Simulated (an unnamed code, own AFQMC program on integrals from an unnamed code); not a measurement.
# MoH2ClO2F2 (quartet): quantum Monte Carlo beside coupled cluster as a fragment species, def2-SVP

How near does AFQMC come to the top of the ladder for MoH2ClO2F2 (quartet)?

Computed with the unnamed code, Gaussian basis, and an in-house AFQMC program on its integrals; all values are calculated. Level: def2-SVP, frozen cores.

The runs, in order: CCSD(T) on UHF; PBE (unrestricted); r2SCAN (unrestricted); CCSD(T) on UHF; PBE0 (unrestricted); B3LYP (unrestricted); MP2 on UHF; PBE (unrestricted); r2SCAN (unrestricted); PBE0 (unrestricted); B3LYP (unrestricted); wB97M-V (unrestricted); wB97M-V (unrestricted); B2PLYP (unrestricted); B2PLYP (unrestricted); Phaseless AFQMC, CISD trial on UHF.

19 further runs of the same task are left out: 4 that didn't finish, 15 set aside as unsound or not needed. Runs told in other sessions of the task aren't counted.

## (1) What is computed

The geometry is a PBE0/def2-SVP stationary point (not a proven minimum). No spin-orbit coupling is included. Elements past krypton take def2 core potentials.

8 atoms, charge 0, spin multiplicity 4.

Atoms are counted from 1 here; the program's logs count them from 0.

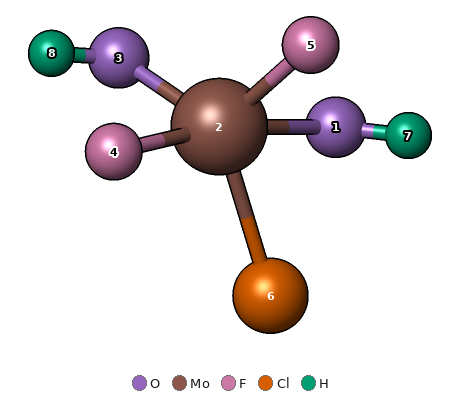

The geometry (oxygen purple, molybdenum brown, fluorine pink, chlorine orange, hydrogen teal); atoms are numbered from 1 in the order of the file.

As a file:

```xyz
8

O    -0.13489   -1.78929    0.44449
Mo    0.08950    0.33346    0.04207
O     1.02848    0.65989    1.60075
F     0.52545    2.09358   -0.52725
F    -1.75304    0.48587    0.09721
Cl    1.08740   -1.04061   -1.56721
H    -0.86944   -2.22006   -0.03137
H     1.35483    1.57645    1.63592
```

## (2) CCSD(T) on UHF

Contents of in.yaml:

```yaml
crystal:
  periodic: [false, false, false]
  atoms:
    - {symbol: O, position_ang: [-0.134890, -1.789288, 0.444485]}
    - {symbol: Mo, position_ang: [0.089500, 0.333462, 0.042071]}
    - {symbol: O, position_ang: [1.028484, 0.659888, 1.600746]}
    - {symbol: F, position_ang: [0.525452, 2.093582, -0.527247]}
    - {symbol: F, position_ang: [-1.753036, 0.485869, 0.097208]}
    - {symbol: Cl, position_ang: [1.087396, -1.040606, -1.567213]}
    - {symbol: H, position_ang: [-0.869436, -2.220061, -0.031366]}
    - {symbol: H, position_ang: [1.354829, 1.576454, 1.635915]}
basis:
  gaussian: {orbitals: def2-SVP}
magnetization: {spin_polarized: true, initial_magnetization: 3}
correlation: {method: ccsd_t, electrons: outside_noble_gas, hamiltonian_folder: ham}
```

Command:

```console
> dft run in.yaml --threads 1 --pin off --events-out ev --progress --plain --max-ram 24576MiB --backend cuda --devices 0, --max-vram 18GiB
```

Standard output, shortened:

```text
Functional definition: HF
  name "HF"
  cite "Fock, Z. Phys. 61, 126 (1930) doi:10.1007/BF01340294"
  parent pbe
[...]
1102 factors; integrals over basis functions are off by at most 1.3e-3 eV
[...]
mean field -23849.84053033 eV, -876.4654734869 hartree, gradient 2.3e-6 eV, S^2 3.773570; 9 other end points of the search recorded, 0 dependent functions left out
determinant -23849.84053033 eV, -876.4654734869 hartree, with singles and doubles -23878.09151436 eV, -877.5036780010 hartree
determinant -23848.29118854 eV, -876.4085362266 hartree, with singles and doubles -23876.61374997 eV, -877.4493711614 hartree
13 core orbitals not correlated: weight in the atoms' cores, before any rotation towards them, 0.976 or more for the frozen orbitals, at most 0.018 for the correlated occupied ones
reference -23849.84053033 eV, -876.4654734869 hartree; 22, 19 occupied and 80, 83 virtual orbitals, 1102 factors
second order -27.53292294 eV of doubles, -0.00000000 eV of singles
cycle   1  -28.26203146 eV  change   -1.1e-2 eV  update   7.6e-3
[...]
cycle  14  -28.27975636 eV  change    3.6e-5 eV  update   3.1e-5
perturbative correction -0.83147291 eV, -0.0305560658 hartree
Total energy: -23878.95175959 eV, -877.5352914302 hartree
```

It took 8.5 s on 1 × NVIDIA H100 80GB HBM3 with 1 thread of AMD EPYC 7R13 (Zen 3), shared host; peak host memory 5 GiB.

From the report: ⟨S²⟩ of the determinant 3.774 (pure quartet: 3.75); correlation -29.1112 eV; T1 0.030; largest double amplitude 0.03.

This run also writes the integrals to the folder ham.

## (3) PBE (unrestricted)

in.yaml: that of step 2 with these lines changed.

```diff
@@ -14,2 +14,3 @@
 magnetization: {spin_polarized: true, initial_magnetization: 3}
-correlation: {method: ccsd_t, electrons: outside_noble_gas, hamiltonian_folder: ham}
+hamiltonian: {xc: {name: PBE}}
+output: {orbitals: {seedname: orbitals}}
```

Command:

```console
> dft run in.yaml --threads 1 --pin off --events-out ev --progress --plain --max-ram 8192MiB --backend cpu
```

Standard output:

```text
Functional definition: PBE
  name "PBE"
  cite "Perdew, Burke & Ernzerhof, Phys. Rev. Lett. 77, 3865 (1996) doi:10.1103/PhysRevLett.77.3865"
  parent pbe
  parameter kappa = 0.804
  parameter beta = 0.06672455060314922
  exchange = pbe_x(kappa = kappa, mu = beta*pi^2/3)
  correlation = pbe_c(beta = beta)
1196 factors; their error is unknown
mean field evaluation 1: about -23901.0847 eV, gradient 6.3e1 eV
mean field evaluation 2: about -23642.7066 eV, gradient 2.2e2 eV
mean field evaluation 4: about -23910.7157 eV, gradient 3.9e1 eV
mean field evaluation 8: about -23916.5845 eV, gradient 4.2e0 eV
mean field evaluation 16: about -23916.6078 eV, gradient 1.3e-2 eV
mean field evaluation 32: about -23912.8132 eV, gradient 1.3e1 eV
mean field -23916.60782133 eV, -878.9191261749 hartree, gradient 5.9e-5 eV, S^2 3.757037; 6 other end points of the search recorded, 0 dependent functions left out
reference -23916.60789435 eV, -878.9191288584 hartree; 35, 32 occupied and 80, 83 virtual orbitals, 1196 factors
Total energy: -23916.60789435 eV, -878.9191288584 hartree
```

Wall time 11 s (1 thread of AMD EPYC 7R13 (Zen 3), shared host); peak memory 5 GiB.

From the report: ⟨S²⟩ of the determinant 3.757 (pure quartet: 3.75).

## (4) r2SCAN (unrestricted)

in.yaml: that of step 3 with these lines changed.

```diff
@@ -14,3 +14,2 @@
 magnetization: {spin_polarized: true, initial_magnetization: 3}
-hamiltonian: {xc: {name: PBE}}
-output: {orbitals: {seedname: orbitals}}
+hamiltonian: {xc: {name: r2SCAN}}
```

Launched as before.

Standard output:

```text
Functional definition: r2SCAN
  name "r2SCAN"
  cite "Furness, Kaplan, Ning, Perdew & Sun, J. Phys. Chem. Lett. 11, 8208 (2020) doi:10.1021/acs.jpclett.0c02405"
  cite "Furness, Kaplan, Ning, Perdew & Sun, J. Phys. Chem. Lett. 11, 9248 (2020) doi:10.1021/acs.jpclett.0c03077"
  parent r2scan
  parameter k0 = 0.174
  parameter k1 = 0.065
  parameter a1 = 4.9479
  exchange = r2scan_x(k0 = k0, k1 = k1, a1 = a1)
  correlation = r2scan_c
1196 factors; their error is unknown
mean field evaluation 1: about -23912.1786 eV, gradient 6.0e1 eV
mean field evaluation 2: about -23701.0221 eV, gradient 2.0e2 eV
mean field evaluation 4: about -23921.1665 eV, gradient 3.7e1 eV
mean field evaluation 8: about -23926.3609 eV, gradient 3.1e0 eV
mean field evaluation 16: about -23926.3525 eV, gradient 3.7e-3 eV
mean field -23926.35248390 eV, -879.2772359190 hartree, gradient 2.0e-5 eV, S^2 3.762330; 1 other end points of the search recorded, 0 dependent functions left out
reference -23926.35252251 eV, -879.2772373379 hartree; 35, 32 occupied and 80, 83 virtual orbitals, 1196 factors
Total energy: -23926.35252251 eV, -879.2772373379 hartree
```

Run time: 15 s. Hardware: 1 thread of AMD EPYC 7R13 (Zen 3), shared host; peak memory 5 GiB.

From the report: ⟨S²⟩ of the determinant 3.762 (pure quartet: 3.75).

## (5) CCSD(T) on UHF

in.yaml: that of step 4 with these lines changed.

```diff
@@ -12,4 +12,4 @@
 basis:
-  gaussian: {orbitals: def2-SVP}
+  gaussian: {orbitals: def2-TZVPP}
 magnetization: {spin_polarized: true, initial_magnetization: 3}
-hamiltonian: {xc: {name: r2SCAN}}
+correlation: {method: ccsd_t, electrons: outside_noble_gas}
```

Command:

```console
> dft run in.yaml --threads 1 --pin off --events-out ev --progress --plain --max-ram 24576MiB --backend cuda --devices 0, --max-vram 18GiB
```

Standard output, shortened:

```text
Functional definition: HF
  name "HF"
  cite "Fock, Z. Phys. 61, 126 (1930) doi:10.1007/BF01340294"
  parent pbe
[...]
1622 factors; integrals over basis functions are off by at most 9.9e-4 eV
[...]
mean field -23867.12582783 eV, -877.1006964538 hartree, gradient 2.4e-6 eV, S^2 3.775764; 6 other end points of the search recorded, 0 dependent functions left out
determinant -23867.12582783 eV, -877.1006964538 hartree, with singles and doubles -23904.10884763 eV, -878.4597973634 hartree
determinant -23865.57632647 eV, -877.0437533289 hartree, with singles and doubles -23902.63682953 eV, -878.4057016962 hartree
13 core orbitals not correlated: weight in the atoms' cores, before any rotation towards them, 0.972 or more for the frozen orbitals, at most 0.021 for the correlated occupied ones
reference -23867.12582783 eV, -877.1006964538 hartree; 22, 19 occupied and 215, 218 virtual orbitals, 1622 factors
second order -36.43816345 eV of doubles, -0.00000000 eV of singles
cycle   1  -36.86766353 eV  change    -3.4e0 eV  update   3.5e-2
[...]
cycle  18  -37.00002767 eV  change   -1.3e-5 eV  update   2.1e-5
perturbative correction -1.57404207 eV, -0.0578449790 hartree
Total energy: -23905.69989756 eV, -878.5182673700 hartree
```

It took 28 s on 1 × NVIDIA H100 80GB HBM3 with 1 thread of AMD EPYC 7R13 (Zen 3), shared host; peak host memory 5 GiB.

From the report: ⟨S²⟩ of the determinant 3.776 (pure quartet: 3.75); correlation -38.5741 eV; T1 0.031; largest double amplitude 0.02.

## (6) PBE0 (unrestricted)

in.yaml: that of step 5 with these lines changed.

```diff
@@ -12,4 +12,5 @@
 basis:
-  gaussian: {orbitals: def2-TZVPP}
+  gaussian: {orbitals: def2-SVP}
 magnetization: {spin_polarized: true, initial_magnetization: 3}
-correlation: {method: ccsd_t, electrons: outside_noble_gas}
+hamiltonian: {xc: {name: PBE0}}
+output: {orbitals: {seedname: orbitals}}
```

Command:

```console
> dft run in.yaml --threads 1 --pin off --events-out ev --progress --plain --max-ram 8192MiB --backend cpu
```

Standard output, shortened:

```text
Functional definition: PBE0
  name "PBE0"
  cite "Adamo & Barone, J. Chem. Phys. 110, 6158 (1999) doi:10.1063/1.478522"
  cite "Perdew, Burke & Ernzerhof, Phys. Rev. Lett. 77, 3865 (1996) doi:10.1103/PhysRevLett.77.3865"
  parent pbe
[...]
1102 factors; integrals over basis functions are off by at most 1.3e-3 eV
[...]
mean field -23915.94776992 eV, -878.8948697330 hartree, gradient 6.9e-5 eV, S^2 3.760988; 4 other end points of the search recorded, 0 dependent functions left out
reference -23915.94782555 eV, -878.8948717772 hartree; 35, 32 occupied and 80, 83 virtual orbitals, 1102 factors
Total energy: -23915.94782555 eV, -878.8948717772 hartree
```

Run time: 12 s. Hardware: 1 thread of AMD EPYC 7R13 (Zen 3), shared host; peak memory 5 GiB.

From the report: ⟨S²⟩ of the determinant 3.761 (pure quartet: 3.75).

## (7) B3LYP (unrestricted)

in.yaml: that of step 6 with these lines changed.

```diff
@@ -14,3 +14,2 @@
 magnetization: {spin_polarized: true, initial_magnetization: 3}
-hamiltonian: {xc: {name: PBE0}}
-output: {orbitals: {seedname: orbitals}}
+hamiltonian: {xc: {name: B3LYP}}
```

Same command.

Standard output, shortened:

```text
Functional definition: B3LYP
  name "B3LYP"
  cite "Stephens, Devlin, Chabalowski & Frisch, J. Phys. Chem. 98, 11623 (1994) doi:10.1021/j100096a001"
  cite "Becke, Phys. Rev. A 38, 3098 (1988) doi:10.1103/PhysRevA.38.3098"
  cite "Lee, Yang & Parr, Phys. Rev. B 37, 785 (1988) doi:10.1103/PhysRevB.37.785"
  cite "Vosko, Wilk & Nusair, Can. J. Phys. 58, 1200 (1980) doi:10.1139/p80-159"
[...]
1102 factors; integrals over basis functions are off by at most 1.3e-3 eV
[...]
mean field -23930.90935409 eV, -879.4446978097 hartree, gradient 6.3e-5 eV, S^2 3.758918; 4 other end points of the search recorded, 0 dependent functions left out
reference -23930.90967240 eV, -879.4447095074 hartree; 35, 32 occupied and 80, 83 virtual orbitals, 1102 factors
Total energy: -23930.90967240 eV, -879.4447095074 hartree
```

Run time: 11 s. Hardware: 1 thread of AMD EPYC 7R13 (Zen 3), shared host; peak memory 5 GiB.

From the report: ⟨S²⟩ of the determinant 3.759 (pure quartet: 3.75).

## (8) MP2 on UHF

in.yaml: that of step 7 with these lines changed.

```diff
@@ -12,4 +12,4 @@
 basis:
-  gaussian: {orbitals: def2-SVP}
+  gaussian: {orbitals: "def2-QZVPP.json"}
 magnetization: {spin_polarized: true, initial_magnetization: 3}
-hamiltonian: {xc: {name: B3LYP}}
+correlation: {method: mp2, electrons: outside_noble_gas}
```

Command:

```console
> dft run in.yaml --threads 1 --pin off --events-out ev --progress --plain --max-ram 24576MiB --backend cuda --devices 0, --max-vram 18GiB
```

Standard output, shortened:

```text
Functional definition: HF
  name "HF"
  cite "Fock, Z. Phys. 61, 126 (1930) doi:10.1007/BF01340294"
  parent pbe
[...]
2756 factors; integrals over basis functions are off by at most 9.2e-4 eV
[...]
mean field -23868.05257716 eV, -877.1347538636 hartree, gradient 2.8e-6 eV, S^2 3.776262; 5 other end points of the search recorded, 0 dependent functions left out
13 core orbitals not correlated: weight in the atoms' cores, before any rotation towards them, 0.972 or more for the frozen orbitals, at most 0.022 for the correlated occupied ones
reference -23868.05257716 eV, -877.1347538636 hartree; 22, 19 occupied and 404, 407 virtual orbitals, 2756 factors
second order -39.64574274 eV of doubles, -0.00000000 eV of singles
Total energy: -23907.69831990 eV, -878.5917080363 hartree
```

Run time: 10 s. Hardware: 1 × NVIDIA H100 80GB HBM3 with 1 thread of AMD EPYC 7R13 (Zen 3), shared host; peak host memory 5 GiB.

From the report: ⟨S²⟩ of the determinant 3.776 (pure quartet: 3.75).

## (9) PBE (unrestricted)

in.yaml: that of step 8 with these lines changed.

```diff
@@ -12,4 +12,5 @@
 basis:
-  gaussian: {orbitals: "def2-QZVPP.json"}
+  gaussian: {orbitals: def2-TZVP}
 magnetization: {spin_polarized: true, initial_magnetization: 3}
-correlation: {method: mp2, electrons: outside_noble_gas}
+hamiltonian: {xc: {name: PBE}}
+output: {orbitals: {seedname: orbitals}}
```

Launched as before.

Standard output:

```text
Functional definition: PBE
  name "PBE"
  cite "Perdew, Burke & Ernzerhof, Phys. Rev. Lett. 77, 3865 (1996) doi:10.1103/PhysRevLett.77.3865"
  parent pbe
  parameter kappa = 0.804
  parameter beta = 0.06672455060314922
  exchange = pbe_x(kappa = kappa, mu = beta*pi^2/3)
  correlation = pbe_c(beta = beta)
1266 factors; their error is unknown
mean field evaluation 1: about -23914.9798 eV, gradient 7.2e1 eV
mean field evaluation 2: about -23624.9820 eV, gradient 2.4e2 eV
mean field evaluation 4: about -23923.8915 eV, gradient 5.0e1 eV
mean field evaluation 8: about -23933.2728 eV, gradient 1.6e0 eV
mean field evaluation 16: about -23933.2683 eV, gradient 4.9e-3 eV
mean field evaluation 32: about -23928.1031 eV, gradient 2.4e1 eV
mean field -23933.26826691 eV, -879.5313862569 hartree, gradient 2.0e-5 eV, S^2 3.757940; 4 other end points of the search recorded, 0 dependent functions left out
reference -23933.26833583 eV, -879.5313887899 hartree; 35, 32 occupied and 178, 181 virtual orbitals, 1266 factors
Total energy: -23933.26833583 eV, -879.5313887899 hartree
```

It took 7 s on 1 × NVIDIA H100 80GB HBM3 with 1 thread of AMD EPYC 7R13 (Zen 3), shared host; peak host memory 5 GiB.

From the report: ⟨S²⟩ of the determinant 3.758 (pure quartet: 3.75).

## (10) r2SCAN (unrestricted)

in.yaml: that of step 9 with these lines changed.

```diff
@@ -14,3 +14,2 @@
 magnetization: {spin_polarized: true, initial_magnetization: 3}
-hamiltonian: {xc: {name: PBE}}
-output: {orbitals: {seedname: orbitals}}
+hamiltonian: {xc: {name: r2SCAN}}
```

Same command.

Standard output:

```text
Functional definition: r2SCAN
  name "r2SCAN"
  cite "Furness, Kaplan, Ning, Perdew & Sun, J. Phys. Chem. Lett. 11, 8208 (2020) doi:10.1021/acs.jpclett.0c02405"
  cite "Furness, Kaplan, Ning, Perdew & Sun, J. Phys. Chem. Lett. 11, 9248 (2020) doi:10.1021/acs.jpclett.0c03077"
  parent r2scan
  parameter k0 = 0.174
  parameter k1 = 0.065
  parameter a1 = 4.9479
  exchange = r2scan_x(k0 = k0, k1 = k1, a1 = a1)
  correlation = r2scan_c
1266 factors; their error is unknown
mean field evaluation 1: about -23926.4470 eV, gradient 6.9e1 eV
mean field evaluation 2: about -23683.9410 eV, gradient 2.3e2 eV
mean field evaluation 4: about -23936.2465 eV, gradient 4.3e1 eV
mean field evaluation 8: about -23943.0489 eV, gradient 2.3e0 eV
mean field evaluation 16: about -23943.0566 eV, gradient 3.2e-2 eV
mean field -23943.05663827 eV, -879.8911022696 hartree, gradient 5.9e-5 eV, S^2 3.763936; 1 other end points of the search recorded, 0 dependent functions left out
reference -23943.05666090 eV, -879.8911031013 hartree; 35, 32 occupied and 178, 181 virtual orbitals, 1266 factors
Total energy: -23943.05666090 eV, -879.8911031013 hartree
```

Wall time 6 s (1 × NVIDIA H100 80GB HBM3 with 1 thread of AMD EPYC 7R13 (Zen 3), shared host); peak host memory 5 GiB.

From the report: ⟨S²⟩ of the determinant 3.764 (pure quartet: 3.75).

## (11) PBE0 (unrestricted)

in.yaml: that of step 10 with these lines changed.

```diff
@@ -14,2 +14,3 @@
 magnetization: {spin_polarized: true, initial_magnetization: 3}
-hamiltonian: {xc: {name: r2SCAN}}
+hamiltonian: {xc: {name: PBE0}}
+output: {orbitals: {seedname: orbitals}}
```

Launched as before.

Standard output:

```text
Functional definition: PBE0
  name "PBE0"
  cite "Adamo & Barone, J. Chem. Phys. 110, 6158 (1999) doi:10.1063/1.478522"
  cite "Perdew, Burke & Ernzerhof, Phys. Rev. Lett. 77, 3865 (1996) doi:10.1103/PhysRevLett.77.3865"
  parent pbe
  parameter a = 0.25
  parameter kappa = 0.804
  parameter beta = 0.06672455060314922
  exchange = (1 - a)*pbe_x(kappa = kappa, mu = beta*pi^2/3) + a*exact_x
  correlation = pbe_c(beta = beta)
1348 factors; their error is unknown
mean field evaluation 1: about -23918.8081 eV, gradient 6.3e1 eV
mean field evaluation 2: about -23802.9388 eV, gradient 1.8e2 eV
mean field evaluation 4: about -23931.1796 eV, gradient 1.7e1 eV
mean field evaluation 8: about -23932.3867 eV, gradient 7.5e-1 eV
mean field evaluation 16: about -23932.5256 eV, gradient 6.3e-3 eV
mean field evaluation 32: about -23932.4092 eV, gradient 1.6e0 eV
mean field -23932.52558480 eV, -879.5040931931 hartree, gradient 2.4e-5 eV, S^2 3.762650; 4 other end points of the search recorded, 0 dependent functions left out
reference -23932.52563082 eV, -879.5040948840 hartree; 35, 32 occupied and 178, 181 virtual orbitals, 1348 factors
Total energy: -23932.52563082 eV, -879.5040948840 hartree
```

It took 6 s on 1 × NVIDIA H100 80GB HBM3 with 1 thread of AMD EPYC 7R13 (Zen 3), shared host; peak host memory 5 GiB.

From the report: ⟨S²⟩ of the determinant 3.763 (pure quartet: 3.75).

## (12) B3LYP (unrestricted)

in.yaml: that of step 11 with these lines changed.

```diff
@@ -14,3 +14,2 @@
 magnetization: {spin_polarized: true, initial_magnetization: 3}
-hamiltonian: {xc: {name: PBE0}}
-output: {orbitals: {seedname: orbitals}}
+hamiltonian: {xc: {name: B3LYP}}
```

The command is unchanged.

Standard output, shortened:

```text
Functional definition: B3LYP
  name "B3LYP"
  cite "Stephens, Devlin, Chabalowski & Frisch, J. Phys. Chem. 98, 11623 (1994) doi:10.1021/j100096a001"
  cite "Becke, Phys. Rev. A 38, 3098 (1988) doi:10.1103/PhysRevA.38.3098"
  cite "Lee, Yang & Parr, Phys. Rev. B 37, 785 (1988) doi:10.1103/PhysRevB.37.785"
  cite "Vosko, Wilk & Nusair, Can. J. Phys. 58, 1200 (1980) doi:10.1139/p80-159"
[...]
1336 factors; their error is unknown
[...]
mean field -23947.67266335 eV, -880.0607380627 hartree, gradient 7.1e-5 eV, S^2 3.760194; 4 other end points of the search recorded, 0 dependent functions left out
reference -23947.67296502 eV, -880.0607491489 hartree; 35, 32 occupied and 178, 181 virtual orbitals, 1336 factors
Total energy: -23947.67296502 eV, -880.0607491489 hartree
```

Run time: 4.9 s. Hardware: 1 × NVIDIA H100 80GB HBM3 with 1 thread of AMD EPYC 7R13 (Zen 3), shared host; peak host memory 5 GiB.

From the report: ⟨S²⟩ of the determinant 3.760 (pure quartet: 3.75).

## (13) wB97M-V (unrestricted)

in.yaml: that of step 12 with these lines changed.

```diff
@@ -12,4 +12,5 @@
 basis:
-  gaussian: {orbitals: def2-TZVP}
+  gaussian: {orbitals: def2-SVP}
 magnetization: {spin_polarized: true, initial_magnetization: 3}
-hamiltonian: {xc: {name: B3LYP}}
+hamiltonian: {xc: {name: wB97M-V}}
+output: {orbitals: {seedname: orbitals}}
```

Command:

```console
> dft run in.yaml --threads 1 --pin off --events-out ev --progress --plain --max-ram 8192MiB --backend cpu
```

Standard output, shortened:

```text
Functional definition: wB97M-V
  name "wB97M-V"
  cite "Mardirossian & Head-Gordon, J. Chem. Phys. 144, 214110 (2016) doi:10.1063/1.4952647"
  cite "Becke, J. Chem. Phys. 107, 8554 (1997) doi:10.1063/1.475007"
  cite "Vydrov & Van Voorhis, J. Chem. Phys. 133, 244103 (2010) doi:10.1063/1.3521275"
  # Of w^i u^j: cxij and so on, Table III.
[...]
  gx(w, u) = 1 - cx + cx01*u + cx10*w
  gss(w, u) = css00 + css04*u^4 + css10*w + css20*w^2 + css43*w^4*u^3
  gos(w, u) = cos00 + cos10*w + (cos20 + cos21*u)*w^2 + (cos60 + cos61*u)*w^6
[...]
      + integral(e_c_pw_mod_opposite_spin*gos(b97_w_opposite, b97_u_opposite)) + vv10(b, c)
1102 factors; integrals over basis functions are off by at most 1.3e-3 eV
237 factors; integrals over basis functions are off by at most 7.5e-6 eV
[...]
mean field -23923.96004621 eV, -879.1893154556 hartree, gradient 5.5e-5 eV, S^2 3.760487; 4 other end points of the search recorded, 0 dependent functions left out
reference -23923.96013129 eV, -879.1893185824 hartree; 35, 32 occupied and 80, 83 virtual orbitals, 1102 factors
Total energy: -23923.96013129 eV, -879.1893185824 hartree
```

Run time: 51 s. Hardware: 1 thread of AMD EPYC 7R13 (Zen 3), shared host; peak memory 5 GiB.

From the report: ⟨S²⟩ of the determinant 3.760 (pure quartet: 3.75).

(Part 1 of 2 ends here.)
